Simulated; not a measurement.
# TiAl: 6 runs along one coordinate

System: TiAl (P4/mmm, 2 atoms in the cell).
Method: DFT PBE, scalar-relativistic, plane waves, PAW, PAW set soft_1, no spin polarisation.

The 6 runs differ only in the geometry, by a strain of the cell at fixed fractional positions. Against run 3, the strain is εzz = η. The structure derives from an entry of the Crystallography Open Database.

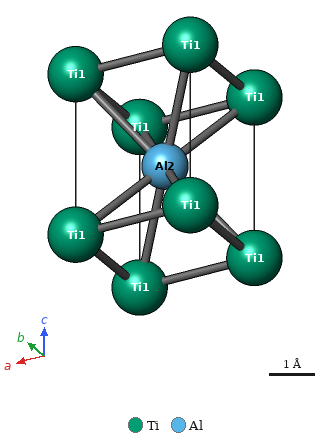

Figure 1. The structure of run 3 (ball-and-stick view of the cell of the calculation, seen at an oblique angle; atoms are numbered from 1 in the order of the input).

### Input of run 3
```yaml
crystal:
  lattice:
    - [2.9629, 0.0, 0.0]
    - [0.0, 2.9629, 0.0]
    - [0.0, 0.0, 4.0766621396]
  atoms:
    - { symbol: Ti, position: [0.0, 0.0, 0.0] }
    - { symbol: Al, position: [0.5, 0.5, 0.5] }
basis:
  ecutwfc: 520.0
kpoints:
  mp_grid: { grid: [16, 16, 12] }
hamiltonian:
  xc: pbe
  pseudopotentials: { kind: paw, paw: { folder: soft_1 } }
scf:
  occupations: { method: gaussian, width: 0.15 }
output:
  forces: true
  stress: true
  eigenvalues: true
```

Command:
```bash
dft run input.yaml --threads 1 --pin off --max-ram 2048MiB --backend cpu --events-out ev --progress --plain --runs-dir out
```

Lattice vectors (Å) and fractional positions of run 3:
```
   2.962900    0.000000    0.000000
   0.000000    2.962900    0.000000
   0.000000    0.000000    4.076662
Ti  0.000000  0.000000  0.000000
Al  0.500000  0.500000  0.500000
```

Run 2 differs from it as follows:
```diff
-    - [0.0, 0.0, 4.0766621396]
+    - [0.0, 0.0, 3.9136]
```

### Results, with one run withheld

| run | strain parameter η (%) | free energy per atom, from the lowest run given (meV) | pressure (GPa) |
| --- | --- | --- | --- |
| 1 | −11.9991 | 9.45 | 3.36 |
| 2 | −3.9999 | ? | ? |
| 3 | 0.0000 | 0.00 | −9.13 |
| 4 | 3.9993 | 40.88 | −11.81 |
| 5 | 8.0001 | 100.82 | −13.92 |
| 6 | 12.0009 | 176.51 | −15.52 |

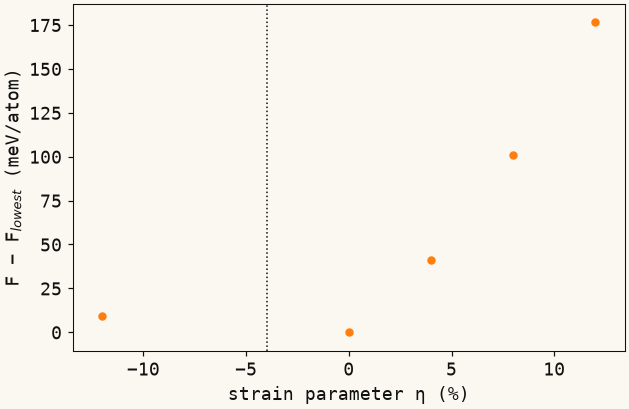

Figure 2. Free energy per atom of the runs given; the dotted line marks run 2.

Estimate the energy of run 2 from the others.

A cubic polynomial in the coordinate, fitted to the 5 runs given, misses them by at most 0.18 meV per atom. With x = η − 2.4002, it reads F = 22.27 + 10.796 x + 0.60474 x² − 0.0057796 x³ (meV per atom). At run 2 it gives −20.54 meV per atom, and the run itself gives −20.66. The fit has its minimum at η = −5.6068 %.

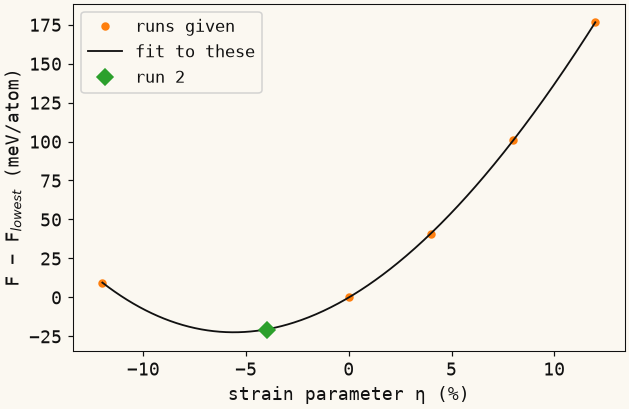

Figure 3. The fit and the withheld run.

### Output, shortened to warnings, some set-up lines, iterations and results (run 2)
```
Basis set: ecut = 520 eV, 943 PW (Γ), exchange–correlation on 48×48×60 points (8 copies of the dense FFT grid, shifted against one another)
Symmetry: 16 space group operations
k-points: 315 of 3072
Initial density: superposition of atomic densities (chi_scale 0.1, normalization cell, long waves kept (reshape's long-wave potential 0.00 eV rms))
[...]
SCF iter   1: F=—  HF=-3038.110394 eV  |F-HF|=—  |Δ(HF+E_count)|=         —  Δρ=4.13e-2  dr2=5.64e-1  ethr=3.10e-3  ⟨swp⟩=4.8  Hψ=18783  notcnv=0
SCF iter   2: F=—  HF=-3037.992694 eV  |F-HF|=—  |Δ(HF+E_count)|=   1.18e-1  Δρ=2.28e-2  dr2=1.91e-1  ethr=3.10e-3  ⟨swp⟩=2.0  Hψ=7562  notcnv=0  defer=36
SCF iter   3: F=—  HF=-3037.921449 eV  |F-HF|=—  |Δ(HF+E_count)|=   7.12e-2  Δρ=2.17e-3  dr2=2.02e-3  ethr=1.27e-3  ⟨swp⟩=2.3  Hψ=6373  notcnv=0  defer=38
SCF iter   4: F=—  HF=-3037.921196 eV  |F-HF|=—  |Δ(HF+E_count)|=   2.53e-4  Δρ=6.74e-4  dr2=2.22e-4  ethr=1.34e-5  ⟨swp⟩=2.2  Hψ=5812  notcnv=0  defer=33
SCF iter   5: F=—  HF=-3037.921140 eV  |F-HF|=—  |Δ(HF+E_count)|=   5.61e-5  Δρ=7.96e-5  dr2=1.36e-6  ethr=1.48e-6  ⟨swp⟩=2.1  Hψ=4792  notcnv=0  defer=34
SCF iter   6: F=—  HF=-3037.921142 eV  |F-HF|=—  |Δ(HF+E_count)|=   2.09e-6  Δρ=1.34e-5  dr2=3.59e-8  ethr=6.67e-10  ⟨swp⟩=5.4  Hψ=17105  notcnv=0
SCF iter   7: F=-3037.921142 eV  HF=-3037.921142 eV  |F-HF|=2.81e-10  |Δ(HF+E_count)|=   7.28e-9  Δρ=1.63e-6  dr2=5.81e-10  ethr=2.39e-10  ⟨swp⟩=1.4  Hψ=11446  notcnv=0
SCF 1 converged in 7 iterations: F = -3037.921142 eV  dr2 = 5.81e-10
SCF converged after 7 iterations
Free energy (F): -3037.921142 eV
Harris-Foulkes:  -3037.921142 eV  (|F-HF|=2.81e-10)
Internal energy: -3037.898782 eV  (E = F + TS)
E sigma→0 (E₀):  -3037.909962 eV
Entropy (-TS):   -0.022360 eV (-11.180 meV/atom)
Fermi energy:    10.268465 eV
--- Per-component energies (eV) ---
  E_band       = -176.762021
  E_kinetic    = 302.110071
  E_local      = -1142.731421  (includes V_loc(G=0)·N_el)
  E_nonlocal   = 71.037716
  E_hartree    = 471.921064
  E_xc         = -153.373612
  E_vxc        = -173.994826  (∫ρ·V_xc dr)
  E_paw        = -1511.584096  (= ΣΔE_a)
  E_vpaw       = -177.026328  (= ΣTr[D̂ρ^β])
  E_aug_tail   = -0.000026  (compensation charges beyond the density's cutoff)
  E_ewald      = -1075.278479
  E_smearing   = -0.022360  (= −TS)
  E_closure    = 0.000000  (closes the sum)
  Σ components = -3037.921142   (vs F -3037.921142, Δ=0.00e0)
--- Forces (eV/Å), atoms counted from 1 ---
  atom   1  Ti    -0.00000000    -0.00000000     0.00000000
  atom   2  Al     0.00000000     0.00000000     0.00000000
  max |Σ_I F_I| component: 3.70e-31 eV/Å
--- Stress (GPa, compression-positive) ---
       -7.633453       0.000000       0.000000
        0.000000      -7.633453       0.000000
        0.000000       0.000000      -2.230121
  P = ⅓ Tr σ = -5.8323 GPa (-58.323 kbar)
```

Run times: 6 timed runs behind this (PBE single point; inputs of 2 atoms) took 9.1 to 12 s of wall time each (median 9.8 s), on one thread of Arm Neoverse V1. The hosts were shared with other jobs. The program was a development build.
